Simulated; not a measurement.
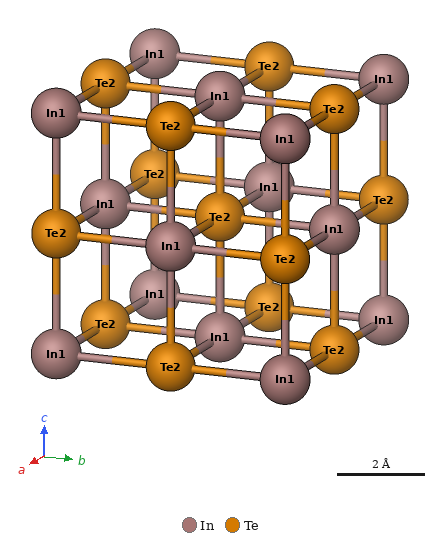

*The structure as given in the input (ball-and-stick view of the cell 4 times as large as that of the calculation, set on its symmetry axes, seen slightly off an axis; atoms are numbered from 1 in the order of the input). An atom can appear more than once, as a periodic image.*

Near neighbours in the periodic cell (some may lie outside the picture): In has 6 Te at 2.88 Å; Te has 6 In at 2.88 Å.

**Single-point calculation, with input and output: InTe**

- system: InTe (Fm-3m, 2 atoms in the cell)
- method: DFT, PBE, plane waves, PAW, no spin polarisation

The structure derives from an entry of the Crystallography Open Database. Figures and captions count atoms from 1; the log counts them from 0 in places.

The input:
```yaml
crystal:
  lattice:
    - [0.0, 2.8849998348, 2.8849998348]
    - [2.8849998348, 0.0, 2.8849998348]
    - [2.8849998348, 2.8849998348, 0.0]
  atoms:
    - { symbol: In, position: [0.0, 0.0, 0.0] }
    - { symbol: Te, position: [0.5, 0.5, 0.5] }
basis:
  ecutwfc: 420
  ecutrho_ratio: 4
kpoints:
  mp_grid: { grid: [8, 8, 8] }
hamiltonian:
  xc: pbe
scf:
  occupations: { method: gaussian, width: 0.05 }
  n_extra_bands: 2
output:
  forces: true
  stress: true
```

Machine: 4 threads of Arm Neoverse V2, 24 GiB of memory available, shared host.

Command:
```bash
dft run input.yaml --threads 4 --pin off --max-ram 8192MiB --backend cpu --events-out ev --progress --plain --runs-dir out
```

What the program printed:
```
scf.n_extra_bands = 2 over 15 filled bands (N_el = 29.0): the run solves 17 bands
Engine: dft, aarch64-unknown-linux-gnu
Pseudopotentials: kind: paw
Pseudopotential: In, paw, valence charge 13, recommended cutoff 420 eV (normal), In.paw
Pseudopotential: Te, paw, valence charge 16, recommended cutoff 420 eV (normal), Te.paw
Functional definition: PBE
  parameter kappa = 0.804
  parameter beta = 0.06672455060314922
  exchange = pbe_x(kappa = kappa, mu = beta*pi^2/3)
  correlation = pbe_c(beta = beta)
Crystal: 2 atoms, lattice volume = 48.025 Å³
Basis set: ecut = 420 eV, 941 PW (Γ), exchange–correlation on 60×60×60 points (8 copies of the dense FFT grid, shifted against one another)
Bands: 17, of which v1, the nominal top of the filled ones, is band 15 counted from 1 (14 counted from 0)
Symmetry: 48 space group operations
Space group: Fm-3m (ITA 225), of the structure as read, at distance tolerance 3.6e-5 Å
k-points: 29 of 512
Non-local potential: In, projectors of the file, l = 0: 2, l = 1: 2, l = 2: 2, l = 3: 2
Non-local potential: Te, projectors of the file, l = 0: 2, l = 1: 2, l = 2: 2, l = 3: 2
PAW form: soft (Blöchl's): semilocal exchange-correlation on the pseudo side does not see the compensation charge
PAW one-centre angular grid: In, 590 points (default); XC on 64 Gauss nodes
PAW one-centre angular grid: Te, 590 points (default); XC on 64 Gauss nodes
Initial density: superposition of atomic densities (neutral atoms: chi_scale 0, normalization atom), corrected by the library's trained network
Initial wavefunctions: pseudopotential atomic-orbital guess
Functional: x = pbe(κ = 0.804, μ = 0.2195149727645171), c = pbe(β = 0.06672455060314922)
SCF iter   1: F=—  HF=-12577.697192 eV  |F-HF|=—  |Δ(HF+E_count)|=         —  Δρ=1.45e-3  dr2=4.93e-4  ethr=1.77e-3  ⟨swp⟩=5.7  Hψ=2444  notcnv=0
preconditioner: auto → none  [insulator: Δε(μ)=0.203 eV  Ē_g=13.752 eV  σ=0.050 eV  W_gap=0.66  n_scr=14 (ndim 8)  ℏωp=23.4 eV  f_vac=0.000  D(μ)=3.39/eV (n_scr^D=26)  ε∞_Penn≈3.9]
SCF iter   2: F=—  HF=-12577.695501 eV  |F-HF|=—  |Δ(HF+E_count)|=   1.69e-3  Δρ=5.99e-4  dr2=1.83e-4  ethr=1.70e-6  ⟨swp⟩=2.5  Hψ=1214  notcnv=0
SCF iter   3: F=—  HF=-12577.695501 eV  |F-HF|=—  |Δ(HF+E_count)|=   2.14e-7  Δρ=3.03e-4  dr2=1.92e-5  ethr=6.33e-7  ⟨swp⟩=2.0  Hψ=871  notcnv=0
SCF iter   4: F=—  HF=-12577.695516 eV  |F-HF|=—  |Δ(HF+E_count)|=   1.47e-5  Δρ=1.17e-4  dr2=4.87e-6  ethr=6.62e-8  ⟨swp⟩=2.0  Hψ=623  notcnv=0
SCF iter   5: F=—  HF=-12577.695514 eV  |F-HF|=—  |Δ(HF+E_count)|=   1.53e-6  Δρ=3.64e-5  dr2=4.50e-7  ethr=1.68e-8  ⟨swp⟩=2.0  Hψ=914  notcnv=0
SCF iter   6: F=-12577.695514 eV  HF=-12577.695514 eV  |F-HF|=5.31e-8  |Δ(HF+E_count)|=   1.87e-7  Δρ=1.13e-5  dr2=4.38e-8  ethr=3.45e-10  ⟨swp⟩=4.9  Hψ=1794  notcnv=0
SCF 1 converged in 6 iterations: F = -12577.695514 eV  dr2 = 4.38e-8
  greatest PAW one-centre occupation: 0.998 electrons in one spin orbital (limit 2), on the Te atom at site 1 (counted from 0), in its partial waves of l = 2
SCF converged after 6 iterations
Free energy (F): -12577.695514 eV
Harris-Foulkes:  -12577.695514 eV  (|F-HF|=5.31e-8)
Internal energy: -12577.691261 eV  (E = F + TS)
E sigma→0 (E₀):  -12577.693388 eV
Entropy (-TS):   -0.004253 eV (-2.126 meV/atom)
Fermi energy:    13.516598 eV
--- Per-component energies (eV) ---
  E_band       = -195.639083
  E_kinetic    = 429.234461
  E_local      = -2022.870929  (includes V_loc(G=0)·N_el)
  E_nonlocal   = 57.261080
  E_hartree    = 1115.153201
  E_xc         = -343.246952
  E_vxc        = -208.277657  (∫ρ·V_xc dr)
  E_paw        = -8816.129938  (= ΣΔE_a)
  E_vpaw       = -681.279968  (= ΣTr[D̂ρ^β])
  E_aug_tail   = -0.000137  (compensation charges beyond the density's cutoff)
  E_ewald      = -2997.092047
  E_smearing   = -0.004253  (= −TS)
  E_closure    = -0.000000  (closes the sum)
  Σ components = -12577.695514   (vs F -12577.695514, Δ=0.00e0)
--- Forces (eV/Å), atoms counted from 1 ---
  atom   1  In    -0.00000000     0.00000000    -0.00000000
  atom   2  Te     0.00000000    -0.00000000     0.00000000
  max |Σ_I F_I| component: 4.04e-29 eV/Å
--- Stress (GPa, compression-positive) ---
       19.478687      -0.000000      -0.000000
       -0.000000      19.478687      -0.000000
        0.000000      -0.000000      19.478687
  P = ⅓ Tr σ = 19.4787 GPa (194.787 kbar)
```

Key numbers:

- outcome: converged
- space group (tolerance 0.01 Å): Fm-3m (225)
- electrons treated: 29
- free energy: −12577.6955 eV
- Fermi energy: 13.517 eV
- pressure: 19.48 GPa
- largest force (length of the vector): under 0.001 eV/Å
- peak memory: 0.33 GiB

Settings chosen away from the usual ones: scf.n_extra_bands = 2. The cell is under a pressure of 19.5 GPa at this level, so it is not at its equilibrium volume.

The run behind this (2 atoms in its input) took 0.44 s of wall time on 4 threads of Arm Neoverse V2. The machine was shared with other jobs. The program was a development build.
